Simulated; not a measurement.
# ScGa3: structure and electronic properties, part 2 of 3

The task, for ScGa3: find the equilibrium cell and see whether it has a gap, which orbitals make up the states near it and how charge is shared.

DFT LDA, scalar-relativistic, plane waves, PAW.

### Step 3. Full relaxation

Contents of input.yaml:

```yaml
crystal:
  lattice:
    - [4.095, 0.0, 0.0]
    - [0.0, 4.095, 0.0]
    - [0.0, 0.0, 4.095]
  atoms:
    - { symbol: Sc, position: [0.0, 0.0, 0.0] }
    - { symbol: Ga, position: [0.0, 0.5, 0.5] }
    - { symbol: Ga, position: [0.5, 0.0, 0.5] }
    - { symbol: Ga, position: [0.5, 0.5, 0.0] }
basis:
  ecutwfc: 420
kpoints:
  mp_grid: { grid: [10, 10, 10] }
hamiltonian:
  xc: lda
scf:
  occupations: { method: gaussian, width: 0.1 }
output:
  forces: true
  stress: true
  eigenvalues: true
  write_density: true
  write_potential: true
  elf: true
  volumetric_format: npy
relax:
  adjacent_minimum: "off"
  f_tol: 0.005
  max_steps: 80
  cell: { stress_tol: 0.05 }
```

Launch:

```sh
dft run input.yaml --threads 1 --pin off --max-ram 2560MiB --backend cpu --events-out ev --progress --plain --runs-dir out
```

The log of the run:

```text
Warning: RAYON_NUM_THREADS=1 ignored (pool sized by the plan → 1); use --threads N
Engine: dft, x86_64-unknown-linux-gnu
Pseudopotentials: kind: paw
Pseudopotential: Sc, paw, valence charge 11, recommended cutoff 420 eV (normal), Sc.paw
Pseudopotential: Ga, paw, valence charge 13, recommended cutoff 420 eV (normal), Ga.paw
Functional definition: SPW92
  exchange = slater_x
  correlation = pw_c
Crystal: 4 atoms, lattice volume = 68.669 Å³
Basis set: ecut = 420 eV, 1357 PW (Γ)
Bands: 30, of which v1, the nominal top of the filled ones, is band 25 counted from 1 (24 counted from 0)
Symmetry: 48 space group operations
Space group: Pm-3m (ITA 221), of the structure as read, at distance tolerance 4.1e-5 Å
k-points: 56 of 1000
Non-local potential: Sc, projectors of the file, l = 0: 3, l = 1: 2, l = 2: 3, l = 3: 1
Non-local potential: Ga, projectors of the file, l = 0: 2, l = 1: 2, l = 2: 3, l = 3: 1
PAW form: soft (Blöchl's): semilocal exchange-correlation on the pseudo side does not see the compensation charge
PAW frozen core: Sc, regenerated for the run's functional, and the local potential with it (the file was generated under x = pbe(κ = 0.804, μ = 0.2195149727645171), c = pbe(β = 0.06672455060314922))
PAW frozen core: Ga, regenerated for the run's functional, and the local potential with it (the file was generated under x = pbe(κ = 0.804, μ = 0.2195149727645171), c = pbe(β = 0.06672455060314922))
PAW one-centre angular grid: Sc, 590 points (default); XC on 64 Gauss nodes
PAW one-centre angular grid: Ga, 590 points (default); XC on 64 Gauss nodes
Initial density: superposition of atomic densities (neutral atoms: chi_scale 0, normalization atom), corrected by the library's trained network
Initial wavefunctions: pseudopotential atomic-orbital guess
Functional: x = slater, c = lda
SCF iter   1: F=—  HF=-13212.164222 eV  |F-HF|=—  |Δ(HF+E_count)|=         —  Δρ=6.18e-3  dr2=1.48e-2  ethr=1.77e-3  ⟨swp⟩=5.5  Hψ=6826  notcnv=0
preconditioner: auto → Kerker (q_TF=auto, 2.588 Å⁻¹)  [metal: Δε(μ)=0.058 eV  Ē_g=15.891 eV  σ=0.100 eV  W_gap=0.31  n_scr=18 (ndim 8)  ℏωp=31.0 eV  f_vac=0.000  D(μ)=1.72/eV (n_scr^D=6)]
SCF iter   2: F=—  HF=-13212.161451 eV  |F-HF|=—  |Δ(HF+E_count)|=   2.77e-3  Δρ=3.19e-3  dr2=6.36e-3  ethr=2.96e-5  ⟨swp⟩=2.3  Hψ=3089  notcnv=0
SCF iter   3: F=—  HF=-13212.160298 eV  |F-HF|=—  |Δ(HF+E_count)|=   1.15e-3  Δρ=1.51e-3  dr2=1.59e-3  ethr=1.27e-5  ⟨swp⟩=2.0  Hψ=2689  notcnv=0
SCF iter   4: F=—  HF=-13212.159649 eV  |F-HF|=—  |Δ(HF+E_count)|=   6.49e-4  Δρ=3.56e-4  dr2=9.91e-5  ethr=3.17e-6  ⟨swp⟩=2.0  Hψ=2823  notcnv=0  defer=1
SCF iter   5: F=—  HF=-13212.159622 eV  |F-HF|=—  |Δ(HF+E_count)|=   2.67e-5  Δρ=1.56e-4  dr2=1.84e-5  ethr=1.98e-7  ⟨swp⟩=2.8  Hψ=3042  notcnv=0  defer=1
SCF iter   6: F=—  HF=-13212.159618 eV  |F-HF|=—  |Δ(HF+E_count)|=   3.72e-6  Δρ=3.38e-5  dr2=8.35e-7  ethr=3.67e-8  ⟨swp⟩=2.0  Hψ=1969  notcnv=0  defer=1
SCF iter   7: F=-13212.159618 eV  HF=-13212.159618 eV  |F-HF|=1.24e-9  |Δ(HF+E_count)|=   1.17e-7  Δρ=5.15e-6  dr2=1.65e-8  ethr=2.00e-10  ⟨swp⟩=7.3  Hψ=10169  notcnv=0
SCF 1 converged in 7 iterations: F = -13212.159618 eV  dr2 = 1.65e-8
relax step   1: F+E_penalty+E_count = -13212.15961798 eV  Δ(F+E_penalty+E_count) = +0.000e0 eV  max|allowed force component| = 1.392e-28 eV/Å  Δτ_max = 0.0000 Å  P = -5.647 GPa  Ω = 68.669 Å³  (7 SCF iters, dr2 threshold 1.00e-7 eV, accepted)
Crystal: 4 atoms, lattice volume = 61.360 Å³
Basis set: ecut = 420 eV, 1213 PW (Γ)
Initial density: handed on by an earlier stage of this run
Initial wavefunctions: those handed on with the density
iter 1 solved again at ethr=3.95e-4 eV; its pass at ethr=3.10e-3 eV (dr2=1.97e-1 eV) is discarded
SCF iter   1: F=—  HF=-13212.266771 eV  |F-HF|=—  |Δ(HF+E_count)|=         —  Δρ=1.14e-2  dr2=1.98e-1  ethr=3.95e-4  ⟨swp⟩=1.0  Hψ=8323  notcnv=0
preconditioner: auto → Kerker (q_TF=auto, 2.637 Å⁻¹)  [metal: Δε(μ)=0.071 eV  Ē_g=16.050 eV  σ=0.100 eV  W_gap=0.37  n_scr=18 (ndim 8)  ℏωp=32.8 eV  f_vac=0.000  D(μ)=1.44/eV (n_scr^D=6)]
SCF iter   2: F=—  HF=-13212.230087 eV  |F-HF|=—  |Δ(HF+E_count)|=   3.67e-2  Δρ=4.33e-3  dr2=2.83e-2  ethr=3.95e-4  ⟨swp⟩=2.0  Hψ=2123  notcnv=0
SCF iter   3: F=—  HF=-13212.221769 eV  |F-HF|=—  |Δ(HF+E_count)|=   8.32e-3  Δρ=2.44e-3  dr2=7.26e-3  ethr=5.66e-5  ⟨swp⟩=2.9  Hψ=2865  notcnv=0
SCF iter   4: F=—  HF=-13212.219574 eV  |F-HF|=—  |Δ(HF+E_count)|=   2.19e-3  Δρ=9.06e-4  dr2=5.57e-4  ethr=1.45e-5  ⟨swp⟩=2.0  Hψ=2855  notcnv=0
SCF iter   5: F=—  HF=-13212.219372 eV  |F-HF|=—  |Δ(HF+E_count)|=   2.02e-4  Δρ=3.27e-4  dr2=6.84e-5  ethr=1.11e-6  ⟨swp⟩=2.0  Hψ=2862  notcnv=0
SCF iter   6: F=—  HF=-13212.219352 eV  |F-HF|=—  |Δ(HF+E_count)|=   1.98e-5  Δρ=7.62e-5  dr2=5.14e-6  ethr=1.37e-7  ⟨swp⟩=2.9  Hψ=2896  notcnv=0
SCF iter   7: F=-13212.219352 eV  HF=-13212.219352 eV  |F-HF|=1.44e-7  |Δ(HF+E_count)|=   2.40e-7  Δρ=2.57e-5  dr2=3.70e-7  ethr=8.00e-10  ⟨swp⟩=6.0  Hψ=10894  notcnv=0
SCF 2 converged in 7 iterations: F = -13212.219352 eV  dr2 = 3.70e-7
relax step   2: F+E_penalty+E_count = -13212.21935202 eV  Δ(F+E_penalty+E_count) = -5.973e-2 eV  max|allowed force component| = 3.131e-30 eV/Å  Δτ_max = 0.0000 Å  P = +4.068 GPa  Ω = 61.360 Å³  energy of the carried Pulay correction = +1.375e-3 eV  (7 SCF iters, dr2 threshold 4.00e-7 eV, accepted)
Crystal: 4 atoms, lattice volume = 64.222 Å³
Basis set: ecut = 420 eV, 1237 PW (Γ)
iter 1 solved again at ethr=7.50e-5 eV; its pass at ethr=3.10e-3 eV (dr2=3.75e-2 eV) is discarded
SCF iter   1: F=—  HF=-13212.259287 eV  |F-HF|=—  |Δ(HF+E_count)|=         —  Δρ=4.80e-3  dr2=3.75e-2  ethr=7.50e-5  ⟨swp⟩=1.0  Hψ=8280  notcnv=0
preconditioner: auto → Resta (q_TF=auto, 2.617 Å⁻¹)  ε∞=4.9  [insulator: Δε(μ)=0.102 eV  Ē_g=16.267 eV  σ=0.100 eV  W_gap=0.53  n_scr=18 (ndim 8)  ℏωp=32.1 eV  f_vac=0.000  D(μ)=1.43/eV (n_scr^D=6)  ε∞_Penn≈4.9]
SCF iter   2: F=—  HF=-13212.250992 eV  |F-HF|=—  |Δ(HF+E_count)|=   8.29e-3  Δρ=1.52e-3  dr2=1.68e-3  ethr=7.49e-5  ⟨swp⟩=2.1  Hψ=2394  notcnv=0
preconditioner: auto → Kerker (q_TF=auto, 2.617 Å⁻¹)  [metal: Δε(μ)=0.048 eV  Ē_g=16.165 eV  σ=0.100 eV  W_gap=0.26  n_scr=18 (ndim 8)  ℏωp=32.1 eV  f_vac=0.000  D(μ)=1.38/eV (n_scr^D=6)]
SCF iter   3: F=—  HF=-13212.250221 eV  |F-HF|=—  |Δ(HF+E_count)|=   7.72e-4  Δρ=9.34e-4  dr2=8.95e-4  ethr=3.37e-6  ⟨swp⟩=2.2  Hψ=2851  notcnv=0
SCF iter   4: F=—  HF=-13212.249898 eV  |F-HF|=—  |Δ(HF+E_count)|=   3.23e-4  Δρ=3.34e-4  dr2=4.94e-5  ethr=1.79e-6  ⟨swp⟩=2.0  Hψ=2828  notcnv=0
SCF iter   5: F=—  HF=-13212.249877 eV  |F-HF|=—  |Δ(HF+E_count)|=   2.11e-5  Δρ=1.27e-4  dr2=7.02e-6  ethr=9.87e-8  ⟨swp⟩=2.0  Hψ=2825  notcnv=0
SCF iter   6: F=—  HF=-13212.249877 eV  |F-HF|=—  |Δ(HF+E_count)|=   1.10e-7  Δρ=2.37e-5  dr2=4.09e-7  ethr=1.40e-8  ⟨swp⟩=2.0  Hψ=2831  notcnv=0
SCF iter   7: F=-13212.249877 eV  HF=-13212.249877 eV  |F-HF|=1.06e-8  |Δ(HF+E_count)|=   4.56e-8  Δρ=6.81e-6  dr2=3.53e-8  ethr=8.00e-10  ⟨swp⟩=7.8  Hψ=10140  notcnv=0
the search or the solves at the SCF's close seem to have found levels that the self-consistency loop had missed (the run counts 1). By its estimate they hold under 1e-12 electrons; where the run keeps them, the occupations were computed again with them
SCF 3 converged in 7 iterations: F = -13212.249877 eV  dr2 = 3.53e-8
relax step   3: F+E_penalty+E_count = -13212.24987659 eV  Δ(F+E_penalty+E_count) = -3.052e-2 eV  max|allowed force component| = 2.966e-30 eV/Å  Δτ_max = 0.0000 Å  P = -0.443 GPa  Ω = 64.222 Å³  energy of the carried Pulay correction = +8.185e-4 eV  (7 SCF iters, dr2 threshold 4.00e-7 eV, accepted)
Crystal: 4 atoms, lattice volume = 63.919 Å³
iter 1 solved again at ethr=6.81e-7 eV; its pass at ethr=3.10e-3 eV (dr2=3.41e-4 eV) is discarded
SCF iter   1: F=—  HF=-13212.250450 eV  |F-HF|=—  |Δ(HF+E_count)|=         —  Δρ=4.70e-4  dr2=3.55e-4  ethr=6.81e-7  ⟨swp⟩=2.4  Hψ=7301  notcnv=0
preconditioner: auto → Kerker (q_TF=auto, 2.619 Å⁻¹)  [metal: Δε(μ)=0.054 eV  Ē_g=16.151 eV  σ=0.100 eV  W_gap=0.29  n_scr=18 (ndim 8)  ℏωp=32.2 eV  f_vac=0.000  D(μ)=1.37/eV (n_scr^D=6)]
SCF iter   2: F=—  HF=-13212.250383 eV  |F-HF|=—  |Δ(HF+E_count)|=   6.67e-5  Δρ=1.87e-4  dr2=5.77e-5  ethr=6.81e-7  ⟨swp⟩=2.1  Hψ=1963  notcnv=0
SCF iter   3: F=—  HF=-13212.250366 eV  |F-HF|=—  |Δ(HF+E_count)|=   1.69e-5  Δρ=1.05e-4  dr2=1.39e-5  ethr=1.15e-7  ⟨swp⟩=2.8  Hψ=2872  notcnv=0
SCF iter   4: F=—  HF=-13212.250362 eV  |F-HF|=—  |Δ(HF+E_count)|=   4.26e-6  Δρ=3.97e-5  dr2=1.15e-6  ethr=2.77e-8  ⟨swp⟩=2.0  Hψ=2859  notcnv=0
SCF iter   5: F=-13212.250361 eV  HF=-13212.250361 eV  |F-HF|=5.48e-8  |Δ(HF+E_count)|=   4.06e-7  Δρ=1.44e-5  dr2=1.33e-7  ethr=8.00e-10  ⟨swp⟩=8.3  Hψ=12866  notcnv=0
SCF 4 converged in 5 iterations: F = -13212.250361 eV  dr2 = 1.33e-7
relax step   4: F+E_penalty+E_count = -13212.25036123 eV  Δ(F+E_penalty+E_count) = -4.846e-4 eV  max|allowed force component| = 2.564e-30 eV/Å  Δτ_max = 0.0000 Å  P = -0.006 GPa  Ω = 63.919 Å³  energy of the carried Pulay correction = +8.764e-4 eV  (5 SCF iters, dr2 threshold 4.00e-7 eV, accepted)
Initial wavefunctions: pseudopotential atomic-orbital guess (no wavefunctions were taken with the density)
iter 1 solved again at ethr=5.75e-9 eV; its pass at ethr=3.10e-3 eV (dr2=2.87e-6 eV) is discarded
SCF iter   1: F=—  HF=-13212.249523 eV  |F-HF|=—  |Δ(HF+E_count)|=         —  Δρ=6.16e-5  dr2=8.30e-7  ethr=5.75e-9  ⟨swp⟩=3.0  Hψ=10441  notcnv=0
preconditioner: auto → Kerker (q_TF=auto, 2.619 Å⁻¹)  [metal: Δε(μ)=0.051 eV  Ē_g=16.163 eV  σ=0.100 eV  W_gap=0.27  n_scr=18 (ndim 8)  ℏωp=32.2 eV  f_vac=0.000  D(μ)=1.37/eV (n_scr^D=6)]
SCF iter   2: F=—  HF=-13212.249523 eV  |F-HF|=—  |Δ(HF+E_count)|=   4.37e-7  Δρ=6.27e-5  dr2=1.29e-6  ethr=1.66e-9  ⟨swp⟩=2.0  Hψ=2819  notcnv=0
SCF iter   3: F=—  HF=-13212.249523 eV  |F-HF|=—  |Δ(HF+E_count)|=   1.26e-7  Δρ=2.14e-5  dr2=1.69e-7  ethr=1.66e-9  ⟨swp⟩=2.0  Hψ=2681  notcnv=0
SCF iter   4: F=—  HF=-13212.249522 eV  |F-HF|=—  |Δ(HF+E_count)|=   1.59e-7  Δρ=3.81e-6  dr2=1.28e-8  ethr=3.38e-10  ⟨swp⟩=2.0  Hψ=2772  notcnv=0
SCF iter   5: F=—  HF=-13212.249522 eV  |F-HF|=—  |Δ(HF+E_count)|=   9.08e-9  Δρ=1.60e-6  dr2=1.82e-9  ethr=2.57e-11  ⟨swp⟩=2.0  Hψ=2862  notcnv=0
SCF iter   6: F=—  HF=-13212.249522 eV  |F-HF|=—  |Δ(HF+E_count)|=  5.46e-10  Δρ=3.86e-7  dr2=1.76e-10  ethr=3.65e-12  ⟨swp⟩=2.0  Hψ=3087  notcnv=0
SCF iter   7: F=-13212.249522 eV  HF=-13212.249522 eV  |F-HF|=7.28e-12  |Δ(HF+E_count)|=  3.64e-12  Δρ=8.94e-8  dr2=9.19e-12  ethr=1.00e-12  ⟨swp⟩=5.1  Hψ=6547  notcnv=0
SCF 5 converged in 7 iterations: F = -13212.249522 eV  dr2 = 9.19e-12
relax step   5: F+E_penalty+E_count = -13212.24952249 eV  Δ(F+E_penalty+E_count) = +8.387e-4 eV  max|allowed force component| = 3.550e-30 eV/Å  Δτ_max = 0.0000 Å  P = -0.009 GPa  Ω = 63.919 Å³  stress off target by 9.42e-3 GPa  SCF on the basis re-selected at this cell (its energy is not comparable with the rows above)  (7 SCF iters)
basis re-selected at this cell: Δ(F+E_penalty+E_count) = +8.387e-4 eV, ΔP = -0.003 GPa vs the last step (what re-selecting the basis moved, of the pressure what is left beyond the Pulay correction that the steps carried, after the strain that the cell walked since its last selection, with what the two solves' SCF thresholds leave and, on support functions, any second-order correction that the steps lacked; it is no measure of the basis error at this ecutwfc). The dense FFT grid was sized anew with the basis: this SCF ran on 27×27×27 points, the steps before it on 30×30×30, so part of this shift can come from that change (see relax.cell in the input reference). This SCF's stress stands 9.42e-3 GPa from its target on what of the cell is left free (relax.cell.stress_tol is 5.00e-2 GPa) and its largest allowed force component is 3.55e-30 eV/Å (relax.f_tol is 5.00e-3 eV/Å): within both
SCF converged after 7 iterations
Free energy (F): -13212.249522 eV
Harris-Foulkes:  -13212.249522 eV  (|F-HF|=7.28e-12)
Internal energy: -13212.242659 eV  (E = F + TS)
E sigma→0 (E₀):  -13212.246091 eV
Entropy (-TS):   -0.006863 eV (-1.716 meV/atom)
Fermi energy:    12.666965 eV
--- Per-component energies (eV) ---
  E_band       = -135.023875
  E_kinetic    = 617.272225
  E_local      = -5678.679710  (includes V_loc(G=0)·N_el)
  E_nonlocal   = 1360.775753
  E_hartree    = 2612.359084
  E_xc         = -315.684140
  E_vxc        = -312.038127  (∫ρ·V_xc dr)
  E_paw        = -6641.568616  (= ΣΔE_a)
  E_vpaw       = -1347.071807  (= ΣTr[D̂ρ^β])
  E_aug_tail   = -0.000344  (compensation charges beyond the density's cutoff)
  E_ewald      = -5172.207274
  E_core_change = 5.490362  (= ΣΔE_core)
  E_smearing   = -0.006863  (= −TS)
  E_closure    = -0.000000  (closes the sum)
  Σ components = -13212.249522   (vs F -13212.249522, Δ=0.00e0)
--- Forces (eV/Å), atoms counted from 1 ---
  atom   1  Sc     0.00000000     0.00000000     0.00000000
  atom   2  Ga     0.00000000     0.00000000     0.00000000
  atom   3  Ga     0.00000000    -0.00000000    -0.00000000
  atom   4  Ga     0.00000000     0.00000000    -0.00000000
  max |Σ_I F_I| component: 6.84e-30 eV/Å
--- Stress (GPa, compression-positive) ---
       -0.009423       0.000000      -0.000000
        0.000000      -0.009423       0.000000
       -0.000000       0.000000      -0.009423
  P = ⅓ Tr σ = -0.0094 GPa (-0.094 kbar)
--- Band table (eV; the first three rows and the last of 56) ---
  k-point 0: bands = ["-35.9704", "-14.9560", "-14.9560", "-14.9560", "-2.7200", "-2.6859", "-2.6859", "-2.6859", "-2.5374", "-2.5374", "-2.3695", "-2.3695", "-2.3695", "-2.2904", "-2.2904", "-2.1588", "-2.1423", "-2.1423", "-2.1423", "1.1841", "9.3839", "9.3839", "10.5446", "10.5446", "10.5446", "14.4453", "14.4453", "14.4453", "15.8897", "16.4720"]
  k-point 1: bands = ["-35.9702", "-14.9606", "-14.9559", "-14.9559", "-2.7096", "-2.6827", "-2.6746", "-2.6746", "-2.5336", "-2.5279", "-2.3724", "-2.3683", "-2.3683", "-2.2972", "-2.2902", "-2.1652", "-2.1568", "-2.1568", "-2.1423", "1.2826", "8.5251", "9.4633", "10.5742", "10.5742", "11.2382", "14.3562", "14.3562", "14.4553", "15.7066", "16.1472"]
  k-point 2: bands = ["-35.9697", "-14.9726", "-14.9556", "-14.9556", "-2.6803", "-2.6742", "-2.6415", "-2.6415", "-2.5232", "-2.5010", "-2.3803", "-2.3656", "-2.3656", "-2.3177", "-2.2897", "-2.1976", "-2.1976", "-2.1835", "-2.1423", "1.5758", "7.2353", "9.7024", "10.6480", "10.6480", "12.1353", "14.1936", "14.1936", "14.4819", "14.5187", "16.3114"]
  k-point 55: bands = ["-35.9649", "-14.9876", "-14.9876", "-14.9876", "-2.6012", "-2.6012", "-2.6012", "-2.5870", "-2.4973", "-2.4973", "-2.4973", "-2.3615", "-2.3615", "-2.3615", "-2.3189", "-2.3189", "-2.1669", "-2.1669", "-2.1669", "6.7820", "6.7820", "6.7820", "7.7666", "9.4448", "9.4448", "9.4448", "15.2876", "15.2922", "15.2922", "16.5966"]
--- Relaxed structure (4 steps of the walk, 4 accepted, 1 SCFs on fresh bases) ---
  F+E_penalty+E_count = -13212.24952249 eV   max|allowed force component| = 3.550e-30 eV/Å   (the final SCF, on the basis selected at the relaxed cell)
  cell:  # Å, volume = 63.9188 Å³
    - [3.9983071545641957, -3.2098832406453876e-35, 1.925929944387236e-34]
    - [-3.2098832406453876e-35, 3.9983071545641957, 0.0]
    - [-3.2098832406453932e-34, 0.0, 3.9983071545641957]
  atoms:
    - { symbol: Sc, position: [-2.508333667903612e-33, 5.330209044295489e-34, 6.270834169762395e-35] }
    - { symbol: Ga, position: [6.2708341697589295e-34, 0.5, 0.5] }
    - { symbol: Ga, position: [0.5, -3.448958793367714e-34, 0.5] }
    - { symbol: Ga, position: [0.5, 0.5, -4.3895839188316105e-34] }
```

Wall time 44 s (1 thread of Intel Xeon Platinum 8259CL at 2.50GHz (Skylake/Cascade Lake), shared host); peak memory 0.46 GiB.

Step by step:

| step | energy from step 1 (eV/cell) | largest force component (eV/Å) | pressure (GPa) | volume (Å³) |
| --- | --- | --- | --- | --- |
| 1 | 0.0000 | 0.0000 | -5.65 | 68.67 |
| 2 | -0.0597 | 0.0000 | 4.07 | 61.36 |
| 3 | -0.0903 | 0.0000 | -0.44 | 64.22 |
| 4 | -0.0907 | 0.0000 | -0.01 | 63.92 |
| 5 | -0.0899 | 0.0000 | -0.01 | 63.92 |

Step 1 is the start. Step 5 repeats the geometry before it on a plane-wave basis chosen anew for that cell, so its energy need not be comparable with the rows above.

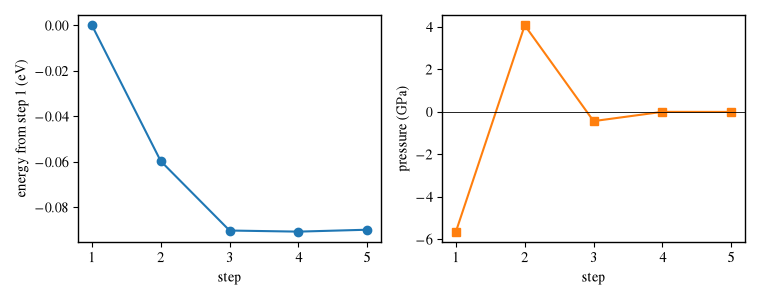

Energy and pressure along the relaxation.

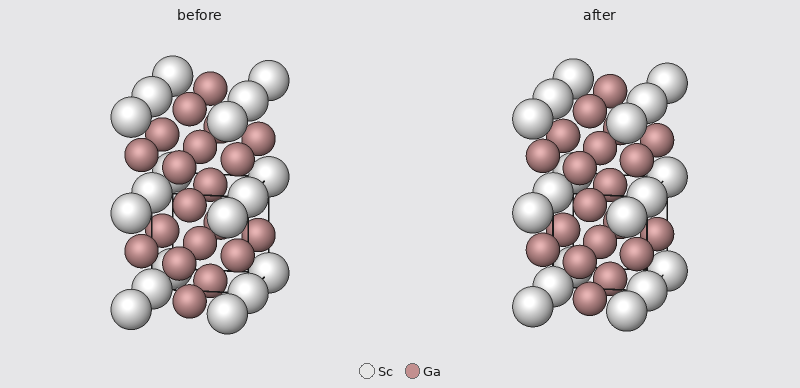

The structure before (left) and after (right) the relaxation, drawn at the same scale.

|  | before | after | change |
| --- | --- | --- | --- |
| a (Å) | 4.095 | 3.998 | -2.4 % |
| b (Å) | 4.095 | 3.998 | -2.4 % |
| c (Å) | 4.095 | 3.998 | -2.4 % |
| volume (Å³/atom) | 17.17 | 15.98 | -6.9 % |
| shortest distance (Å) | 2.896 | 2.827 | -2.4 % |
| space group (0.01 Å) | Pm-3m | Pm-3m | same |

The run keeps the 48 symmetry operations of the start, so it could not have lowered the symmetry.

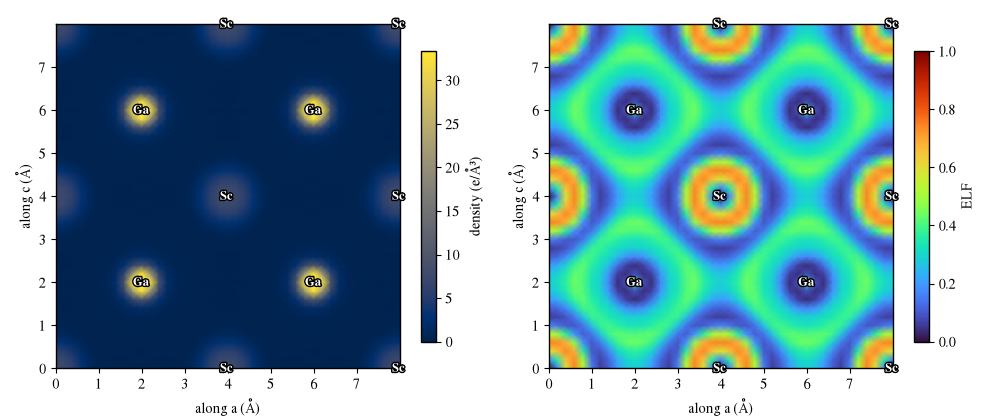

Density (left) and ELF (right) in a lattice plane of the grid's cell (edges 4.00 and 4.00 Å, at 0.000 of the third edge), which holds Sc and Ga. Only atoms in the plane are labelled; the density scale stops at 33.34 e/Å³. Both are smooth fields of the valence electrons: close to the nuclei they are not physical.

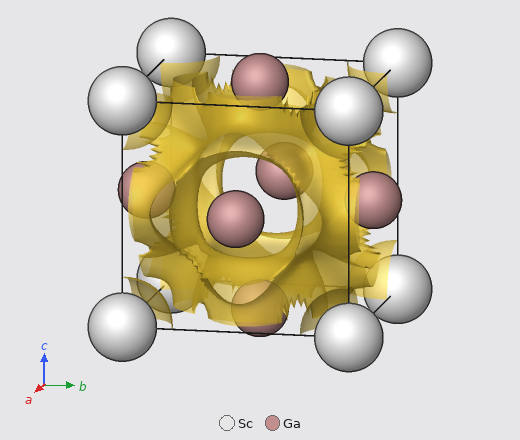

Surface of ELF = 0.40, drawn in one cell.

Outside the cores ELF peaks at 0.46 on the Ga–Ga line, 1.4 Å from Ga.

[end of part 2 of 3]
